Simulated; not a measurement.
**Molecular dynamics, with input and output: BSiH4ClO (part 1 of 2)**

System: BSiH4ClO.
Method: RKS PBE-d3bj/6-31G*.

The geometry comes from this level: PBE0-D4/def2-TZVP. Figures and captions count atoms from 1; the log counts them from 0 in places.

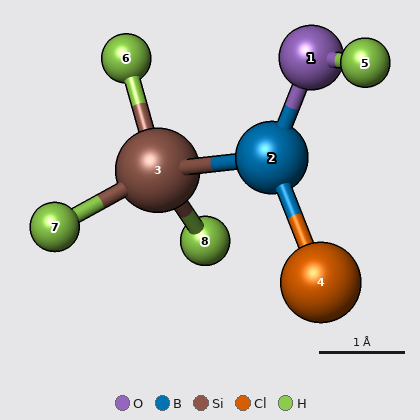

*The starting structure (ball-and-stick view, seen at a tilt; atoms are numbered from 1 in the order of the input).*

Summary

| quantity | value |
| --- | --- |
| outcome | finished |
| mean temperature over the second half | 245 K |
| trajectory | 20 steps, 10 fs |
| ensemble | nvt_nose_hoover |
| temperature in the input | 500 K |
| time step | 0.5 fs |
| potential energy (last step) | −23177.0274 eV |
| mean-field energy (last step) | −23176.8645 eV |
| dispersion energy (last step) | −0.1629 eV |
| SCF solution under orbital rotations (last step) | stable |
| largest force (length of the vector) (last step) | 2.497 eV/Å |
| dipole moment (last step) | 1.66 D |
| hardware | 2 threads of Arm Neoverse V2, 23 GiB of memory available, shared host |
| wall time | 26 s (CPU time 50 s) |
| peak memory | 0.38 GiB |

Remarks

So short a trajectory is not equilibrated. The temperature stays far from the 500 K of the thermostat over the second half: the run isn't equilibrated.

The input
```yaml
crystal:
  periodic: [false, false, false]
  atoms:
    - {symbol: O, position_ang: [-0.463387, 1.550875, -0.887962]}
    - {symbol: B, position_ang: [-0.138061, 0.255272, -0.750147]}
    - {symbol: Si, position_ang: [0.266281, -0.556197, 1.058368]}
    - {symbol: Cl, position_ang: [-0.059070, -0.776790, -2.196423]}
    - {symbol: H, position_ang: [-0.632477, 1.816924, -1.799569]}
    - {symbol: H, position_ang: [0.148712, 0.439360, 2.155935]}
    - {symbol: H, position_ang: [1.647883, -1.109108, 1.049146]}
    - {symbol: H, position_ang: [-0.677883, -1.677437, 1.314953]}
basis:
  gaussian: {orbitals: "6-31G*"}
hamiltonian: {xc: {name: PBE}, dispersion: d3bj}
md: {timestep: 0.5 fs, n_steps: 20, ensemble: nvt_nose_hoover, temperature: 500, initial_velocities: maxwell_boltzmann, seed: 403}
```

Command:
```bash
dft run in.yaml --threads 2 --pin off --events-out ev --progress --plain --max-ram 4352MiB
```

Log
```
Functional definition: PBE
  name "PBE"
  cite "Perdew, Burke & Ernzerhof, Phys. Rev. Lett. 77, 3865 (1996) doi:10.1103/PhysRevLett.77.3865"
  parent pbe
  parameter kappa = 0.804
  parameter beta = 0.06672455060314922
  exchange = pbe_x(kappa = kappa, mu = beta*pi^2/3)
  correlation = pbe_c(beta = beta)
889 factors; their error is unknown
mean field evaluation 1: about -23172.9042 eV, gradient 4.8e1 eV
mean field evaluation 2: about -23154.2155 eV, gradient 1.1e2 eV
mean field evaluation 4: about -23177.1047 eV, gradient 4.3e0 eV
mean field evaluation 8: about -23177.0957 eV, gradient 1.8e-1 eV
mean field -23177.09574511 eV, -851.7425586332 hartree, gradient 2.8e-5 eV, S^2 0.000000; 0 other end points of the search recorded, 0 dependent functions left out
the calculation of the forces begins
reference -23177.09577764 eV, -851.7425598285 hartree; 24, 24 occupied and 52, 52 virtual orbitals, 889 factors
md step     0: t =     0.00 fs  T =   500.0 K  F+E_penalty+E_count = -23177.25822369 eV  E_kin = 0.387780 eV  conserved = -23176.87044370 eV  (25 SCF iters)
these checks for a lower state are left out or cut short: starts, cluster_reference, orbital_swaps, neighbouring_geometries, increment
889 factors; their error is unknown
mean field evaluation 16: about -23177.1427 eV, gradient 8.0e-1 eV
mean field -23177.08389468 eV, -851.7421231379 hartree, gradient 1.7e-5 eV, S^2 0.000000; 0 other end points of the search recorded, 0 dependent functions left out
[... from here on the field's lines of each further geometry are left out, up to the last ...]
md step     1: t =     0.50 fs  T =   485.1 K  F+E_penalty+E_count = -23177.24646095 eV  E_kin = 0.376233 eV  conserved = -23176.87022788 eV  (30 SCF iters)
md step     2: t =     1.00 fs  T =   460.4 K  F+E_penalty+E_count = -23177.22705124 eV  E_kin = 0.357065 eV  conserved = -23176.86998670 eV  (30 SCF iters)
md step     3: t =     1.50 fs  T =   430.6 K  F+E_penalty+E_count = -23177.20376974 eV  E_kin = 0.333967 eV  conserved = -23176.86980545 eV  (30 SCF iters)
md step     4: t =     2.00 fs  T =   399.4 K  F+E_penalty+E_count = -23177.17949256 eV  E_kin = 0.309793 eV  conserved = -23176.86970636 eV  (30 SCF iters)
md step     5: t =     2.50 fs  T =   369.0 K  F+E_penalty+E_count = -23177.15582643 eV  E_kin = 0.286184 eV  conserved = -23176.86965649 eV  (30 SCF iters)
md step     6: t =     3.00 fs  T =   340.4 K  F+E_penalty+E_count = -23177.13358190 eV  E_kin = 0.263994 eV  conserved = -23176.86961162 eV  (30 SCF iters)
md step     7: t =     3.50 fs  T =   314.5 K  F+E_penalty+E_count = -23177.11344016 eV  E_kin = 0.243923 eV  conserved = -23176.86955394 eV  (30 SCF iters)
md step     8: t =     4.00 fs  T =   292.4 K  F+E_penalty+E_count = -23177.09624879 eV  E_kin = 0.226806 eV  conserved = -23176.86949536 eV  (30 SCF iters)
md step     9: t =     4.50 fs  T =   275.3 K  F+E_penalty+E_count = -23177.08287125 eV  E_kin = 0.213486 eV  conserved = -23176.86945802 eV  (30 SCF iters)
md step    10: t =     5.00 fs  T =   263.7 K  F+E_penalty+E_count = -23177.07385028 eV  E_kin = 0.204489 eV  conserved = -23176.86945812 eV  (30 SCF iters)
md step    11: t =     5.50 fs  T =   257.6 K  F+E_penalty+E_count = -23177.06913746 eV  E_kin = 0.199760 eV  conserved = -23176.86950158 eV  (30 SCF iters)
md step    12: t =     6.00 fs  T =   256.0 K  F+E_penalty+E_count = -23177.06798171 eV  E_kin = 0.198553 eV  conserved = -23176.86958541 eV  (30 SCF iters)
md step    13: t =     6.50 fs  T =   257.2 K  F+E_penalty+E_count = -23177.06896762 eV  E_kin = 0.199461 eV  conserved = -23176.86970055 eV  (30 SCF iters)
md step    14: t =     7.00 fs  T =   258.6 K  F+E_penalty+E_count = -23177.07018482 eV  E_kin = 0.200594 eV  conserved = -23176.86982685 eV  (30 SCF iters)
md step    15: t =     7.50 fs  T =   257.8 K  F+E_penalty+E_count = -23177.06957152 eV  E_kin = 0.199922 eV  conserved = -23176.86993199 eV  (30 SCF iters)
md step    16: t =     8.00 fs  T =   252.5 K  F+E_penalty+E_count = -23177.06546088 eV  E_kin = 0.195823 eV  conserved = -23176.86997196 eV  (26 SCF iters)
md step    17: t =     8.50 fs  T =   242.1 K  F+E_penalty+E_count = -23177.05727716 eV  E_kin = 0.187758 eV  conserved = -23176.86990699 eV  (30 SCF iters)
md step    18: t =     9.00 fs  T =   228.0 K  F+E_penalty+E_count = -23177.04612653 eV  E_kin = 0.176841 eV  conserved = -23176.86972956 eV  (30 SCF iters)
md step    19: t =     9.50 fs  T =   213.9 K  F+E_penalty+E_count = -23177.03486521 eV  E_kin = 0.165880 eV  conserved = -23176.86948706 eV  (29 SCF iters)
the calculation of the forces begins
reference -23176.86445981 eV, -851.7340590550 hartree; 24, 24 occupied and 52, 52 virtual orbitals, 889 factors
889 factors; their error is unknown
mean field -23176.86442746 eV, -851.7340578663 hartree, gradient 1.7e-5 eV, S^2 0.000000; 1 other end points of the search recorded, 0 dependent functions left out
the calculation of the forces begins
reference -23176.86445981 eV, -851.7340590550 hartree; 24, 24 occupied and 52, 52 virtual orbitals, 889 factors
md step    20: t =    10.00 fs  T =   204.5 K  F+E_penalty+E_count = -23177.02732396 eV  E_kin = 0.158611 eV  conserved = -23176.86927388 eV  (26 SCF iters)
```

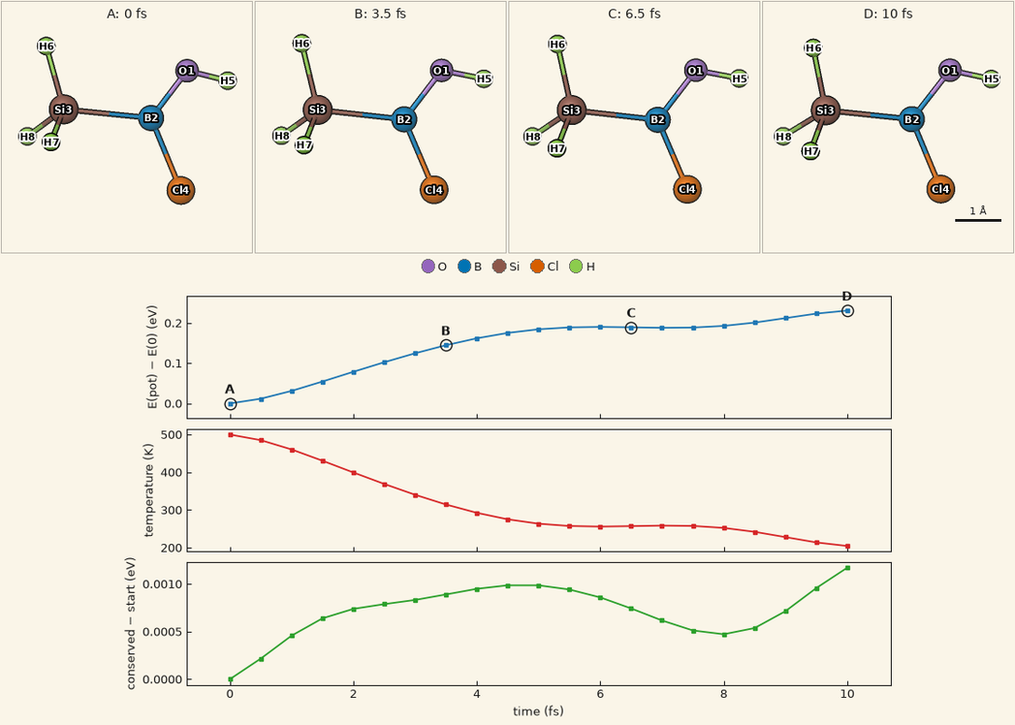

*Frames of the molecular dynamics (ball-and-stick, seen at a tilt) above the curves, on which the letters mark them.*

The trajectory kept here has 21 frames over 10 fs. The temperature starts at 500 K, ranges from 205 to 500 K and averages 245 K over the second half. The potential energy ends 0.231 eV above its first value. The conserved quantity stays within 0.0012 eV. After an unweighted best fit of the last frame on the first, the root-mean-square displacement is 0.10 Å.

```
Total energy: -23177.02735631 eV, -851.7400453910 hartree
Atom 0 at    -0.478163     1.578109    -0.917214 Å, force     0.363109    -1.479712     1.800571 eV/Å
Atom 1 at    -0.185914     0.217328    -0.762243 Å, force    -0.215937     2.420874     0.571337 eV/Å
Atom 2 at     0.268718    -0.567171     1.030825 Å, force    -0.210119    -1.564353     0.028869 eV/Å
Atom 3 at    -0.044538    -0.764678    -2.154126 Å, force     0.069036    -1.165218    -1.602106 eV/Å
Atom 4 at    -0.566183     1.887341    -1.818661 Å, force    -0.129314     0.081944    -1.162827 eV/Å
Atom 5 at     0.326852     0.499920     2.037893 Å, force    -0.009017     0.248599     0.573699 eV/Å
Atom 6 at     1.609598    -1.318771     0.960681 Å, force    -0.391770     0.458296    -0.025735 eV/Å
Atom 7 at    -0.715284    -1.744271     1.414458 Å, force     0.524010     0.999571    -0.183808 eV/Å
Dipole moment:    -0.061853     0.234935    -0.244547 e Å
```

Trajectory as extended XYZ (Å, eV, eV/Å), 21 frames, from step=0 to step=20
```
8
Properties=species:S:1:pos:R:3:forces:R:3 step=0 time_fs=0.0 energy=-23177.25822 temperature=500.0
O    -0.4634    1.5509   -0.8880   -0.0009   0.4233   0.8687
B    -0.1381    0.2553   -0.7501    0.0918  -0.3019   0.1651
Si    0.2663   -0.5562    1.0584   -0.0552   0.1408  -0.1823
Cl   -0.0591   -0.7768   -2.1964    0.0270  -0.2828  -0.3489
H    -0.6325    1.8169   -1.7996   -0.1333   0.1709  -0.7989
H     0.1487    0.4394    2.1559   -0.0120   0.1467   0.2080
H     1.6479   -1.1091    1.0491    0.2222  -0.1044   0.0234
H    -0.6779   -1.6774    1.3150   -0.1397  -0.1927   0.0649
8
Properties=species:S:1:pos:R:3:forces:R:3 step=1 time_fs=0.5 energy=-23177.24646 temperature=485.1
O    -0.4644    1.5532   -0.8904    0.1144   0.0747   1.1972
B    -0.1400    0.2499   -0.7512    0.0201   0.0801   0.1648
Si    0.2662   -0.5576    1.0567    0.0156   0.5036  -0.0601
Cl   -0.0584   -0.7757   -2.1937    0.0300  -0.3588  -0.4446
H    -0.6288    1.8256   -1.7954   -0.1736   0.2179  -1.0548
H     0.1574    0.4536    2.1578    0.0015  -0.0117   0.0518
H     1.6384   -1.1194    1.0448    0.3246  -0.1219   0.0196
H    -0.6660   -1.6690    1.3147   -0.3325  -0.3838   0.1262
8
Properties=species:S:1:pos:R:3:forces:R:3 step=2 time_fs=1.0 energy=-23177.22705 temperature=460.4
O    -0.4655    1.5555   -0.8928    0.1988  -0.2214   1.3917
B    -0.1418    0.2445   -0.7523   -0.0480   0.4504   0.1649
Si    0.2661   -0.5589    1.0550    0.0983   0.8516   0.0551
Cl   -0.0577   -0.7746   -2.1910    0.0336  -0.4365  -0.5423
H    -0.6255    1.8348   -1.7938   -0.1874   0.2253  -1.1758
H     0.1662    0.4679    2.1598    0.0120  -0.1657  -0.0963
H     1.6296   -1.1301    1.0404    0.4126  -0.1347   0.0155
H    -0.6550   -1.6614    1.3147   -0.5199  -0.5690   0.1873
8
Properties=species:S:1:pos:R:3:forces:R:3 step=3 time_fs=1.5 energy=-23177.20377 temperature=430.6
O    -0.4665    1.5578   -0.8948    0.2488  -0.4498   1.4285
B    -0.1437    0.2392   -0.7533   -0.1113   0.8031   0.1661
Si    0.2661   -0.5602    1.0533    0.1864   1.1638   0.1603
Cl   -0.0570   -0.7736   -2.1883    0.0377  -0.5152  -0.6413
H    -0.6227    1.8445   -1.7950   -0.1725   0.1829  -1.1390
H     0.1749    0.4817    2.1616    0.0194  -0.3095  -0.2303
H     1.6219   -1.1410    1.0361    0.4815  -0.1406   0.0111
H    -0.6452   -1.6552    1.3151   -0.6900  -0.7346   0.2447
8
Properties=species:S:1:pos:R:3:forces:R:3 step=4 time_fs=2.0 energy=-23177.17949 temperature=399.4
O    -0.4675    1.5600   -0.8967    0.2674  -0.6070   1.3145
B    -0.1457    0.2340   -0.7543   -0.1691   1.1336   0.1690
Si    0.2660   -0.5613    1.0516    0.2712   1.4203   0.2552
Cl   -0.0563   -0.7725   -2.1856    0.0423  -0.5941  -0.7408
H    -0.6202    1.8547   -1.7989   -0.1324   0.0903  -0.9525
H     0.1838    0.4948    2.1628    0.0236  -0.4386  -0.3464
H     1.6153   -1.1523    1.0318    0.5274  -0.1382   0.0066
H    -0.6371   -1.6508    1.3162   -0.8305  -0.8662   0.2944
8
Properties=species:S:1:pos:R:3:forces:R:3 step=5 time_fs=2.5 energy=-23177.15583 temperature=369.0
O    -0.4684    1.5621   -0.8984    0.2622  -0.7012   1.0846
B    -0.1476    0.2292   -0.7553   -0.2206   1.4388   0.1745
Si    0.2660   -0.5624    1.0500    0.3438   1.6041   0.3406
Cl   -0.0556   -0.7716   -2.1830    0.0473  -0.6720  -0.8398
H    -0.6181    1.8651   -1.8050   -0.0753  -0.0424  -0.6528
H     0.1926    0.5068    2.1632    0.0249  -0.5502  -0.4420
H     1.6099   -1.1639    1.0275    0.5478  -0.1262   0.0022
H    -0.6309   -1.6484    1.3179   -0.9302  -0.9508   0.3326
```
